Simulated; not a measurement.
Run report: C$_{2}$H$_{4}$OSi, geometry relaxation

C$_{2}$H$_{4}$OSi, computed with RKS PBE0-D4/def2-TZVP.

Figures and captions count atoms from 1; the log counts them from 0 in places.

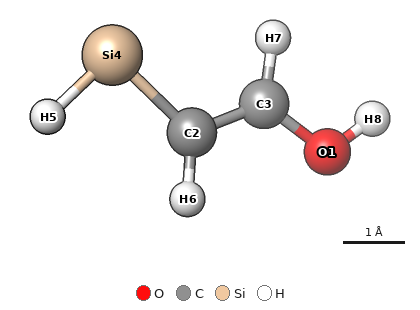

Figure 1. The structure as given in the input (ball-and-stick view, seen at a tilt; atoms are numbered from 1 in the order of the input).

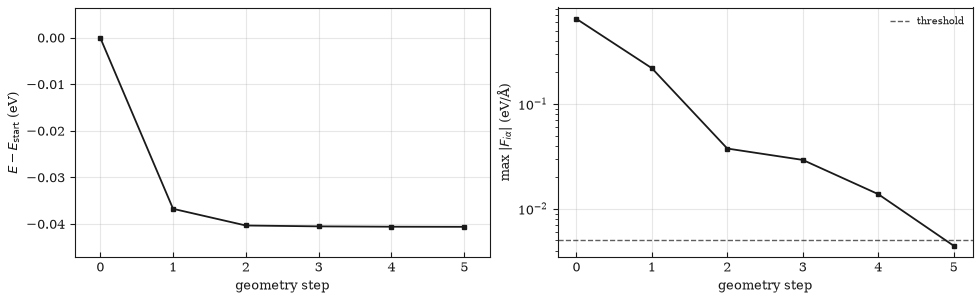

Figure 2. Progress of the relaxation, step by step (the first geometry is step 0 here and step 1 in the log).

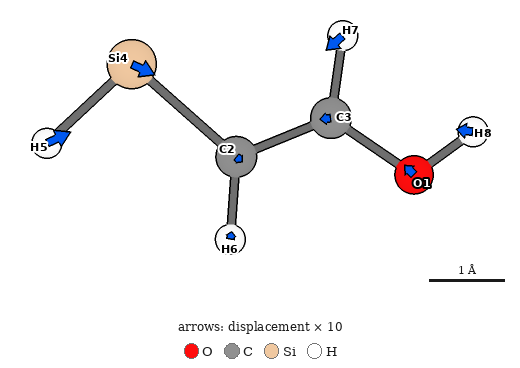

Figure 3. The starting structure with the displacements as blue arrows, magnified 10 times (ball-and-stick view, seen on its broad side). The two geometries are laid on each other by the best rigid fit. The largest move after the best rigid fit is that of H5, 0.037 Å. By element the largest moves are H 0.037 Å, Si 0.036 Å, O 0.020 Å, C 0.016 Å. Among the contacts that change: C2–Si4 1.866 → 1.843 Å, Si4–H5 1.550 → 1.528 Å, C2–C3 1.367 → 1.346 Å, C2–H6 1.106 → 1.087 Å. The energy falls by 0.041 eV in 5 geometry steps. Largest force component: 0.65 eV/Å at the start, 0.0044 eV/Å at the end. (Atoms are counted from 1 in the order of the input.)

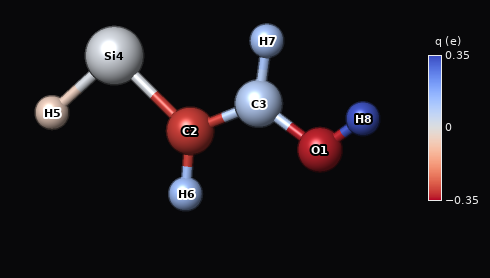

Figure 4. Mulliken charges, as the colour of each atom (ball-and-stick view, seen at a tilt; atoms are numbered from 1 in the order of the input). By element: O −0.33, C −0.30 to +0.08, Si +0.02 and H −0.05 to +0.33 e.

The input and output of the run follow.

## Input
```yaml
crystal:
  periodic: [false, false, false]
  atoms:
    - {symbol: O, position_ang: [1.014998, -0.779032, -1.355522]}
    - {symbol: C, position_ang: [-0.699031, 0.243326, -0.043360]}
    - {symbol: C, position_ang: [0.560667, -0.264902, -0.199879]}
    - {symbol: Si, position_ang: [-1.119731, 0.904775, 1.649586]}
    - {symbol: H, position_ang: [-2.567180, 1.325673, 1.290384]}
    - {symbol: H, position_ang: [-1.352866, 0.215123, -0.934590]}
    - {symbol: H, position_ang: [1.273597, -0.269252, 0.651755]}
    - {symbol: H, position_ang: [1.935642, -1.081403, -1.240456]}
basis:
  gaussian: {orbitals: def2-TZVP}
hamiltonian: {xc: pbe0, dispersion: d4}
relax: {f_tol: 0.005, max_steps: 200}
```

Launched with:
```bash
dft run in.yaml --threads 2 --pin off --events-out ev --progress --plain --max-ram 4352MiB
```

## The program's output
```
Functional definition: PBE0
  name "PBE0"
  cite "Adamo & Barone, J. Chem. Phys. 110, 6158 (1999) doi:10.1063/1.478522"
  cite "Perdew, Burke & Ernzerhof, Phys. Rev. Lett. 77, 3865 (1996) doi:10.1103/PhysRevLett.77.3865"
  parent pbe
  parameter a = 0.25
  parameter kappa = 0.804
  parameter beta = 0.06672455060314922
  exchange = (1 - a)*pbe_x(kappa = kappa, mu = beta*pi^2/3) + a*exact_x
  correlation = pbe_c(beta = beta)
955 factors; their error is unknown
mean field evaluation 1: about -12048.3450 eV, gradient 5.6e1 eV
mean field evaluation 2: about -12035.5851 eV, gradient 8.5e1 eV
mean field evaluation 4: about -12055.0061 eV, gradient 9.3e0 eV
mean field evaluation 8: about -12055.2156 eV, gradient 2.3e-1 eV
mean field evaluation 16: about -12055.2494 eV, gradient 1.2e-4 eV
mean field -12055.24935215 eV, -443.0222423500 hartree, gradient 1.8e-5 eV, S^2 0.000000; 0 other end points of the search recorded, 0 dependent functions left out
the calculation of the forces begins
reference -12055.24938004 eV, -443.0222433748 hartree; 19, 19 occupied and 135, 135 virtual orbitals, 955 factors
relax step   1: F+E_penalty+E_count = -12055.37601377 eV  Δ(F+E_penalty+E_count) = +0.000e0 eV  max|allowed force component| = 6.495e-1 eV/Å  Δτ_max = 0.0000 Å  (28 SCF iters, accepted)
these checks for a lower state are left out or cut short: starts, cluster_reference, orbital_swaps, neighbouring_geometries, increment
955 factors; their error is unknown
mean field -12055.28543852 eV, -443.0235684998 hartree, gradient 2.5e-5 eV, S^2 0.000000; 0 other end points of the search recorded, 0 dependent functions left out
the calculation of the forces begins
reference -12055.28546621 eV, -443.0235695172 hartree; 19, 19 occupied and 135, 135 virtual orbitals, 955 factors
relax step   2: F+E_penalty+E_count = -12055.41274720 eV  Δ(F+E_penalty+E_count) = -3.673e-2 eV  max|allowed force component| = 2.198e-1 eV/Å  Δτ_max = 0.0320 Å  (33 SCF iters, accepted)
these checks for a lower state are left out or cut short: starts, cluster_reference, orbital_swaps, neighbouring_geometries, increment
955 factors; their error is unknown
mean field evaluation 32: about -12055.2888 eV, gradient 2.5e-5 eV
mean field -12055.28883231 eV, -443.0236932190 hartree, gradient 2.5e-5 eV, S^2 0.000000; 0 other end points of the search recorded, 0 dependent functions left out
the calculation of the forces begins
reference -12055.28885990 eV, -443.0236942331 hartree; 19, 19 occupied and 135, 135 virtual orbitals, 955 factors
relax step   3: F+E_penalty+E_count = -12055.41633033 eV  Δ(F+E_penalty+E_count) = -3.583e-3 eV  max|allowed force component| = 3.760e-2 eV/Å  Δτ_max = 0.0138 Å  (33 SCF iters, accepted)
these checks for a lower state are left out or cut short: starts, cluster_reference, orbital_swaps, neighbouring_geometries, increment
955 factors; their error is unknown
mean field -12055.28893652 eV, -443.0236970488 hartree, gradient 2.5e-5 eV, S^2 0.000000; 0 other end points of the search recorded, 0 dependent functions left out
the calculation of the forces begins
reference -12055.28896411 eV, -443.0236980625 hartree; 19, 19 occupied and 135, 135 virtual orbitals, 955 factors
relax step   4: F+E_penalty+E_count = -12055.41651655 eV  Δ(F+E_penalty+E_count) = -1.862e-4 eV  max|allowed force component| = 2.929e-2 eV/Å  Δτ_max = 0.0092 Å  (34 SCF iters, accepted)
these checks for a lower state are left out or cut short: starts, cluster_reference, orbital_swaps, neighbouring_geometries, increment
955 factors; their error is unknown
mean field -12055.28902612 eV, -443.0237003415 hartree, gradient 2.5e-5 eV, S^2 0.000000; 0 other end points of the search recorded, 0 dependent functions left out
the calculation of the forces begins
reference -12055.28905370 eV, -443.0237013552 hartree; 19, 19 occupied and 135, 135 virtual orbitals, 955 factors
relax step   5: F+E_penalty+E_count = -12055.41659116 eV  Δ(F+E_penalty+E_count) = -7.461e-5 eV  max|allowed force component| = 1.381e-2 eV/Å  Δτ_max = 0.0027 Å  (34 SCF iters, accepted)
these checks for a lower state are left out or cut short: starts, cluster_reference, orbital_swaps, neighbouring_geometries, increment
955 factors; their error is unknown
mean field -12055.28904453 eV, -443.0237010180 hartree, gradient 2.5e-5 eV, S^2 0.000000; 0 other end points of the search recorded, 0 dependent functions left out
the calculation of the forces begins
reference -12055.28907210 eV, -443.0237020314 hartree; 19, 19 occupied and 135, 135 virtual orbitals, 955 factors
relax step   6: F+E_penalty+E_count = -12055.41661585 eV  Δ(F+E_penalty+E_count) = -2.469e-5 eV  max|allowed force component| = 4.445e-3 eV/Å  Δτ_max = 0.0033 Å  (33 SCF iters, accepted)
955 factors; their error is unknown
mean field evaluation 64: about -12055.0643 eV, gradient 8.9e0 eV
mean field -12055.28904453 eV, -443.0237010180 hartree, gradient 2.5e-5 eV, S^2 0.000000; 1 other end points of the search recorded, 0 dependent functions left out
the calculation of the forces begins
reference -12055.28907210 eV, -443.0237020314 hartree; 19, 19 occupied and 135, 135 virtual orbitals, 955 factors
Total energy: -12055.41664343 eV, -443.0283901911 hartree
Atom 0 at     1.011901    -0.771978    -1.337508 Å, force     0.004015    -0.000329     0.002756 eV/Å
Atom 1 at    -0.696054     0.238619    -0.053891 Å, force    -0.003333     0.001980     0.001961 eV/Å
Atom 2 at     0.547286    -0.258322    -0.193912 Å, force    -0.003743     0.000381    -0.001957 eV/Å
Atom 3 at    -1.102687     0.890278     1.621730 Å, force    -0.000982     0.000705     0.000092 eV/Å
Atom 4 at    -2.532617     1.313050     1.287976 Å, force     0.000995    -0.000469    -0.000044 eV/Å
Atom 5 at    -1.345330     0.214309    -0.925768 Å, force     0.001736    -0.001260    -0.001469 eV/Å
Atom 6 at     1.244278    -0.261015     0.645729 Å, force     0.004445    -0.002075    -0.000831 eV/Å
Atom 7 at     1.919318    -1.070634    -1.226438 Å, force    -0.003134     0.001068    -0.000508 eV/Å
Dipole moment:     0.560202    -0.288562    -0.278551 e Å
```

## Trajectory as extended XYZ (Å, eV, eV/Å), 6 frames, from step=1 to step=6
```
8
Properties=species:S:1:pos:R:3:forces:R:3 step=1 energy=-12055.37601
O     1.0150   -0.7790   -1.3555    0.5281  -0.0568   0.4517
C    -0.6990    0.2433   -0.0434    0.5692  -0.3036  -0.3185
C     0.5607   -0.2649   -0.1999   -0.5317   0.3185   0.4076
Si   -1.1197    0.9048    1.6496   -0.1423  -0.0931  -0.4854
H    -2.5672    1.3257    1.2904    0.2913  -0.0857   0.0689
H    -1.3529    0.2151   -0.9346    0.3233   0.0275   0.4904
H     1.2736   -0.2693    0.6518   -0.3884  -0.0116  -0.5048
H     1.9356   -1.0814   -1.2405   -0.6495   0.2048  -0.1098
8
Properties=species:S:1:pos:R:3:forces:R:3 step=2 energy=-12055.41275
O     1.0088   -0.7727   -1.3443    0.1778  -0.0150   0.1649
C    -0.6955    0.2408   -0.0480    0.1396  -0.0716  -0.0589
C     0.5509   -0.2596   -0.1951   -0.1547   0.0902   0.1249
Si   -1.1074    0.8963    1.6349   -0.0399  -0.0510  -0.2198
H    -2.5394    1.3130    1.2807    0.0657  -0.0109   0.0437
H    -1.3433    0.2127   -0.9275    0.0759   0.0227   0.1590
H     1.2526   -0.2641    0.6474   -0.0904  -0.0107  -0.1555
H     1.9195   -1.0720   -1.2300   -0.1739   0.0462  -0.0583
8
Properties=species:S:1:pos:R:3:forces:R:3 step=3 energy=-12055.41633
O     1.0103   -0.7725   -1.3393   -0.0073   0.0095   0.0320
C    -0.6938    0.2376   -0.0517   -0.0376   0.0183  -0.0032
C     0.5486   -0.2599   -0.1935   -0.0048   0.0156  -0.0073
Si   -1.1076    0.8921    1.6217    0.0373  -0.0107   0.0148
H    -2.5374    1.3150    1.2903   -0.0022  -0.0054  -0.0232
H    -1.3394    0.2138   -0.9258   -0.0219  -0.0031  -0.0104
H     1.2479   -0.2615    0.6436    0.0145  -0.0114   0.0127
H     1.9175   -1.0703   -1.2274    0.0220  -0.0128  -0.0155
8
Properties=species:S:1:pos:R:3:forces:R:3 step=4 energy=-12055.41652
O     1.0100   -0.7707   -1.3381    0.0028   0.0092   0.0131
C    -0.6949    0.2401   -0.0519   -0.0046  -0.0052  -0.0094
C     0.5480   -0.2564   -0.1935   -0.0054  -0.0293  -0.0064
Si   -1.1032    0.8912    1.6227   -0.0033   0.0048   0.0049
H    -2.5321    1.3117    1.2836   -0.0072   0.0040   0.0079
H    -1.3440    0.2123   -0.9236   -0.0048   0.0106  -0.0039
H     1.2454   -0.2638    0.6455    0.0119   0.0122   0.0034
H     1.9169   -1.0700   -1.2267    0.0106  -0.0063  -0.0095
8
Properties=species:S:1:pos:R:3:forces:R:3 step=5 energy=-12055.41659
O     1.0103   -0.7716   -1.3379    0.0042  -0.0007   0.0138
C    -0.6955    0.2388   -0.0519    0.0016  -0.0050  -0.0089
C     0.5473   -0.2589   -0.1930    0.0026   0.0101  -0.0089
Si   -1.1036    0.8911    1.6228   -0.0028   0.0003   0.0000
H    -2.5329    1.3120    1.2849   -0.0022   0.0029   0.0051
H    -1.3437    0.2146   -0.9248   -0.0028  -0.0001   0.0036
H     1.2464   -0.2615    0.6449   -0.0015  -0.0047   0.0023
H     1.9177   -1.0701   -1.2270    0.0009  -0.0027  -0.0069
8
Properties=species:S:1:pos:R:3:forces:R:3 step=6 energy=-12055.41662
O     1.0119   -0.7720   -1.3375    0.0040  -0.0003   0.0028
C    -0.6961    0.2386   -0.0539   -0.0033   0.0020   0.0020
C     0.5473   -0.2583   -0.1939   -0.0037   0.0004  -0.0020
Si   -1.1027    0.8903    1.6217   -0.0010   0.0007   0.0001
H    -2.5326    1.3131    1.2880    0.0010  -0.0005   0.0000
H    -1.3453    0.2143   -0.9258    0.0017  -0.0013  -0.0015
H     1.2443   -0.2610    0.6457    0.0044  -0.0021  -0.0008
H     1.9193   -1.0706   -1.2264   -0.0031   0.0011  -0.0005
```

## Results in brief

- outcome: converged
- total energy: −12055.4166 eV
- mean-field energy: −12055.2891 eV
- dispersion energy: −0.1276 eV
- SCF solution under orbital rotations: stable
- largest force (length of the vector) at the end: 0.005 eV/Å
- dipole moment: 3.31 D
- hardware: 2 threads of Arm Neoverse V1, 23 GiB of memory available, shared host
- wall time: 25 s (CPU time 45 s)
- peak memory: 0.29 GiB
